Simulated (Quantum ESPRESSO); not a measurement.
# Vibrational spectrum of crystalline Si

Si, cubic, space group Fd3̄m (No. 227), with a = 5.394 Å. The phonons were computed with LDA in Quantum ESPRESSO from force constants that density-functional perturbation theory gave on 4 × 4 × 4 wavevectors (a plane-wave cutoff of 435 eV and 8 × 8 × 8 k-points), at the computed lattice constants. The density of states beside it is slightly smoothed.

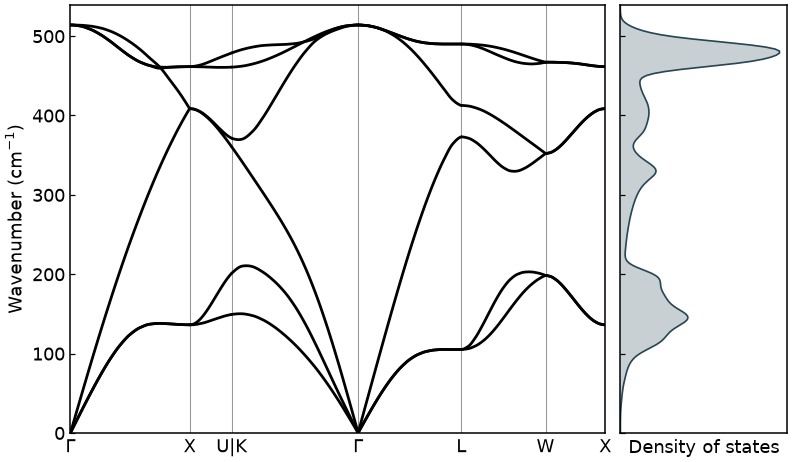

The primitive cell holds two atoms, which makes six branches: three acoustic ones and three optical ones. The top of the dispersion is 514 cm⁻¹, reached at Γ. The slopes of the acoustic branches next to Γ give speeds of sound towards X of 4.8 km/s for the two transverse waves and 8.3 km/s for the longitudinal one. At 300 K the thermal energy kT corresponds to 209 cm⁻¹; the harmonic heat capacity then reaches 80 % of the classical 3R per mole of atoms.

The crystal structure behind this run, an ordinary form of Si, was measured under non-ambient conditions.

Wall times in the study that this comes from, which may hold more runs than are used here (LDA, Si, 2 atoms, k-mesh 8×8×8, cutoff 32 Ry), on shared hosts:

| program | run | q-mesh | hardware | wall time |
| --- | --- | --- | --- | --- |
| Quantum ESPRESSO's pw.x | SCF | – | 4 MPI ranks of Intel Xeon Platinum 8581C at 2.30GHz (Emerald Rapids) | 1.6 s |
| Quantum ESPRESSO's ph.x | phonons by linear response | 4×4×4 | 4 MPI ranks of Intel Xeon Platinum 8581C at 2.30GHz (Emerald Rapids) | 2.9 min |
| Quantum ESPRESSO's matdyn.x | phonon dispersion | 4×4×4 | 1 thread of Intel Xeon Platinum 8581C at 2.30GHz (Emerald Rapids) | 0.61 s |

Each time is that of one step. Some steps read the files of earlier runs, which need not all be listed here.

[This study's Quantum ESPRESSO runs used version 7.5.]
